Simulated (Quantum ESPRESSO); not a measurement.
## Pb (Lead): heat capacity C_V against temperature, fitted and tested on a withheld row

System: Pb (Lead), 1 Pb in the cell, space group Fm-3m. Cell as run: a = 3.570, b = 3.570, c = 3.570 Å, angles 60.0, 60.0, 60.0°, 1 atoms. From the study “Pb (Lead): electron-phonon coupling”.

Method: DFT PBE, scalar-relativistic, plane waves, PseudoDojo norm-conserving pseudopotentials (Quantum ESPRESSO 7.5). Settings shared by all rows: cutoff 62 Ry, 12×12×12 k-mesh, Marzari-Vanderbilt occupations, smearing width 0.02 Ry, 4×4×4 q-mesh, acoustic sum rule “crystal”, DOS mesh 15×15×15. These are harmonic frequencies at zero temperature: anharmonic shifts and linewidths and thermal expansion are left out. Spin-orbit coupling is left out, which can matter for the heavy elements here.

Harmonic thermodynamic functions per atom, summed over the density of states scaled to three modes an atom; melting is ignored.

Results; the value marked ? is withheld:

```
temperature (K)  heat capacity C_V (J/mol-atom/K)
              0                              0.00
             50                             21.78
            100                                 ?
            200                             24.73
            300                             24.85
            400                             24.89
            500                             24.91
            600                             24.92
            700                             24.93
            800                             24.93
            900                             24.93
           1000                             24.94
```

Fit the rows given and predict the heat capacity C_V at temperature = 100 K.

**Law.** At high temperature the harmonic heat capacity approaches 3R as C_V = 3R (1 − Θ²/20T² + b/T⁴), a parabola in 1/T², with Θ the second-moment Debye temperature. Only rows above 0.85 × 3R are used. In symbols, C_V = c0 + c1 w + c2 w², w = 10⁴/T², with heat capacity C_V in J/mol-atom/K.

**Fit.** Least squares on 10 rows gives c0 = 24.9448, c1 = -0.86307 and c2 = 0.017968.

```
temperature (K)         w  computed     fit  computed − fit
             50         4     21.78  21.780           0.000
            200      0.25     24.73  24.730           0.000
            300   0.11111     24.85  24.849           0.001
            400    0.0625     24.89  24.891          -0.001
            500      0.04     24.91  24.910           0.000
            600  0.027778     24.92  24.921          -0.001
            700  0.020408     24.93  24.927           0.003
            800  0.015625     24.93  24.931          -0.001
            900  0.012346     24.93  24.934          -0.004
           1000      0.01     24.94  24.936           0.004
```

The intercept, 24.94, stands against 3R = 24.94 J/(mol K). From the linear term, Θ = √(−20 × 10⁴ c1 / c0) = 83.2 K.

**Prediction.** At temperature = 100 K, w = 1, so the law predicts 24.100 J/mol-atom/K. The computed value is 24.09 J/mol-atom/K, 0.010 below the prediction (under 0.1 % of it). The row lies between fitted rows, so this is an interpolation. The miss is 4.6 times the rms residual of the fit, 0.002.

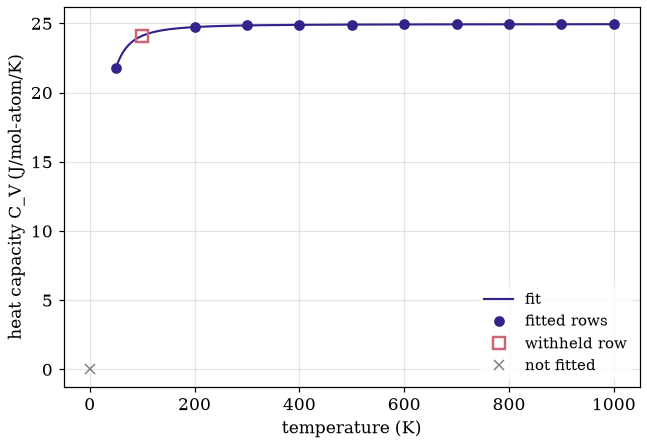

The rows, the fitted law and the withheld row.

Wall times in the study that this comes from, which may hold more runs than are used here (PBE, Pb, 1 atom, k-mesh 12×12×12, cutoff 62 Ry, q-mesh 4×4×4), on shared hosts:

| program | run | hardware | wall time |
| --- | --- | --- | --- |
| Quantum ESPRESSO's ph.x | phonons by linear response | 4 MPI ranks of Arm Neoverse V2 | 35 min |
| Quantum ESPRESSO's matdyn.x | phonon density of states, Eliashberg function | 1 thread of Arm Neoverse V2 | 4.4 s |

Each time is that of one step. Some steps read the files of earlier runs, which need not all be listed here.

[Host names and launcher messages were left out of these logs when they were recorded.]

[Logs are printed without paths, hosts, clocks, repeated set-up lines and the standing remarks that a program may print on its own settings, such as how far it seeks lower states.]

[Hosts, paths, dates, database ids (printed as entryN), source tags and the programs' standing remarks are cut or masked in the printed files.]
